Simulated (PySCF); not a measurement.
# SiO2 (silicon dioxide molecule): r2SCAN/cc-pVTZ

Aim: the vertical ionisation energy of SiO2 (silicon dioxide molecule) at r2SCAN/cc-pVTZ, from 2 runs. The job is set up through a Python script.

Program for the calculation: PySCF 2.14.0.

4 further runs of the same task are left out: 4 set aside as unsound or not needed.

## Step 1: The molecule

The species is SiO2 (3 atoms), meant as a singlet with charge 0. As SMILES, `O=[Si]=O`. The coordinates come from a GFN2-xTB relaxation.

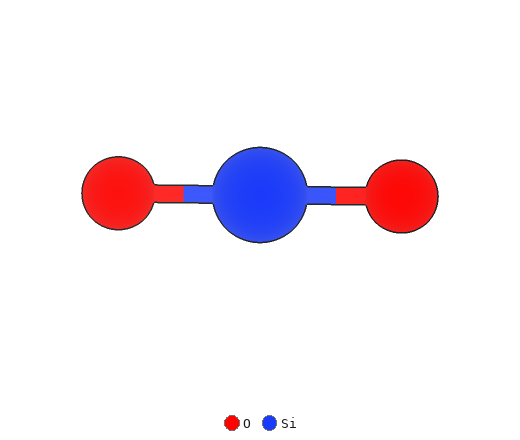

The structure, seen from a chosen angle (oxygen red, silicon blue).

## Step 2: A single-point energy at r2SCAN/cc-pVTZ

Contents of geometry.xyz:

```xyz
3
O2Si
O      0.691230     1.217290     0.513740
Si    -0.000730     0.000440    -0.000160
O     -0.690510    -1.217740    -0.513580
```

Contents of run.py:

```python
from pyscf import gto, dft

molecule = gto.M(
    atom='geometry.xyz',
    max_memory=1860,
    verbose=3,
    basis='cc-pvtz',
)

mf = dft.RKS(molecule)
mf.xc = 'r2scan'
mf.conv_tol = 1e-10
mf.grids.level = 5
mf.kernel()
if not mf.converged:
    mf = mf.newton().run(mf.mo_coeff, mf.mo_occ)

e_tot = mf.e_tot
print('Final energy', e_tot)
```

On the command line:

```bash
$ OMP_NUM_THREADS=1 python run.py
```

The log of the run:

```text
converged SCF energy = -439.920594580625
Final energy -439.92059458062454
```

Wall time 19 s (1 thread of Arm Neoverse V2, shared host); peak memory 0.48 GiB.

## Step 3: The doublet cation at the same level

Contents of calc.py:

```python
from pyscf import gto, dft

molecule = gto.M(
    atom=[
    ('O', (0.691230, 1.217290, 0.513740)),
    ('Si', (-0.000730, 0.000440, -0.000160)),
    ('O', (-0.690510, -1.217740, -0.513580)),
],
    verbose=4,
    basis='cc-pvtz',
    max_memory=1860,
    charge=1,
    spin=1,
)

mf = dft.UKS(molecule)
mf.xc = 'r2scan'
mf.conv_tol = 1e-10
mf.grids.level = 5
mf.kernel()
if not mf.converged:
    mf = mf.newton().run(mf.mo_coeff, mf.mo_occ)

energy = mf.e_tot
print('Final energy', energy)
```

On the command line:

```bash
$ OMP_NUM_THREADS=1 python calc.py
```

The log of the run:

```text
PySCF version 2.14.0

[INPUT] num. atoms = 3
[INPUT] num. electrons = 29
[INPUT] charge = 1
[INPUT] spin (= nelec alpha-beta = 2S) = 1
[INPUT] symmetry False subgroup None
[INPUT] Mole.unit = angstrom
[INPUT] Symbol           X                Y                Z      unit          X                Y                Z       unit  Magmom
[INPUT]  1 O      0.691230000000   1.217290000000   0.513740000000 AA    1.306235389083   2.300344714172   0.970827899234 Bohr   0.0
[INPUT]  2 Si    -0.000730000000   0.000440000000  -0.000160000000 AA   -0.001379500071   0.000831479495  -0.000302356180 Bohr   0.0
[INPUT]  3 O     -0.690510000000  -1.217740000000  -0.513580000000 AA   -1.304874786273  -2.301195090928  -0.970525543054 Bohr   0.0

nuclear repulsion = 90.84965725506
number of shells = 27
number of NR pGTOs = 143
number of NR cGTOs = 94
basis = cc-pvtz
ecp = {}

******** <class 'pyscf.dft.uks.UKS'> ********
method = UKS
initial guess = minao
damping factor = 0
level_shift factor = 0
DIIS = <class 'pyscf.scf.diis.CDIIS'>
diis_start_cycle = 1
diis_space = 8
diis_damp = 0
SCF conv_tol = 1e-10
SCF conv_tol_grad = None
SCF max_cycles = 50
direct_scf = True
direct_scf_tol = 1e-13
number electrons alpha = 15  beta = 14
XC library pyscf.dft.libxc version 7.0.0
    S. Lehtola, C. Steigemann, M. J.T. Oliveira, and M. A.L. Marques.,  SoftwareX 7, 1–5 (2018)
XC functionals = r2scan
    J. W. Furness, A. D. Kaplan, J. Ning, J. P. Perdew, and J. Sun.,  J. Phys. Chem. Lett. 11, 8208-8215 (2020)
    J. W. Furness, A. D. Kaplan, J. Ning, J. P. Perdew, and J. Sun.,  J. Phys. Chem. Lett. 11, 9248-9248 (2020)
    J. W. Furness, A. D. Kaplan, J. Ning, J. P. Perdew, and J. Sun.,  J. Phys. Chem. Lett. 11, 8208-8215 (2020)
    J. W. Furness, A. D. Kaplan, J. Ning, J. P. Perdew, and J. Sun.,  J. Phys. Chem. Lett. 11, 9248-9248 (2020)
radial grids:
    Treutler-Ahlrichs [JCP 102, 346 (1995); DOI:10.1063/1.469408] (M4) radial grids

becke partition: Becke, JCP 88, 2547 (1988); DOI:10.1063/1.454033
pruning grids: <function nwchem_prune>
grids dens level: 5
symmetrized grids: False
atomic radii adjust function: <function treutler_atomic_radii_adjust>
small_rho_cutoff = 0
Set gradient conv threshold to 1e-05
tot grids = 129512
init E= -440.205019419429
[... the frontier-level lines of each cycle are left out ...]



cycle= 1 E= -439.281885570544  delta_E= 0.923  |g|= 0.64  |ddm|= 1.28
cycle= 2 E= -438.342121636399  delta_E= 0.94  |g|= 1.62  |ddm|=  1.1
cycle= 3 E= -439.464350896587  delta_E= -1.12  |g|= 0.0427  |ddm|= 0.771
cycle= 4 E= -439.459559045049  delta_E= 0.00479  |g|= 0.115  |ddm|= 0.0879
cycle= 5 E= -439.464774120869  delta_E= -0.00522  |g|= 0.0518  |ddm|= 0.0865
cycle= 6 E= -439.466104710726  delta_E= -0.00133  |g|= 0.00621  |ddm|= 0.0295
cycle= 7 E= -439.466151839657  delta_E= -4.71e-05  |g|= 0.00218  |ddm|= 0.00922
cycle= 8 E= -439.46615927255  delta_E= -7.43e-06  |g|= 0.000504  |ddm|= 0.00405
cycle= 9 E= -439.466159845576  delta_E= -5.73e-07  |g|= 0.000155  |ddm|= 0.00132
cycle= 10 E= -439.466159873542  delta_E= -2.8e-08  |g|= 5.57e-05  |ddm|= 0.000255
cycle= 11 E= -439.466159877514  delta_E= -3.97e-09  |g|= 9.71e-06  |ddm|= 0.000108
cycle= 12 E= -439.466159877589  delta_E= -7.41e-11  |g|= 4.89e-06  |ddm|= 1.21e-05
Extra cycle  E= -439.466159877313  delta_E= 2.76e-10  |g|= 2.48e-05  |ddm|= 1.65e-05
converged SCF energy = -439.466159877313  <S^2> = 0.78453986  2S+1 = 2.0342467
Final energy -439.466159877313
```

Run time: 39 s. Hardware: 1 thread of Arm Neoverse V2, shared host; peak memory 0.51 GiB.

## Step 4: Outcome

At r2SCAN/cc-pVTZ:

| quantity | value |
| --- | --- |
| singlet SiO2: total energy | -439.92059 Eh |
| singlet SiO2: dipole moment | 0.01 D |
| singlet SiO2: HOMO energy | -8.67 eV |
| singlet SiO2: LUMO energy | -3.94 eV |
| singlet SiO2: HOMO–LUMO gap | 4.73 eV |
| doublet cation: total energy | -439.46616 Eh |
| doublet cation: HOMO energy (highest over α and β) | -16.98 eV |
| doublet cation: LUMO energy (lowest over α and β) | -15.99 eV |
| doublet cation: ⟨S²⟩ | 0.785 |
| vertical ionisation energy (to the doublet cation) | 12.366 eV |

The vertical ionisation energy comes to 12.37 eV (285 kcal/mol). −ε(HOMO) before ionisation, 8.67 eV, is 3.69 eV below this ionisation energy.
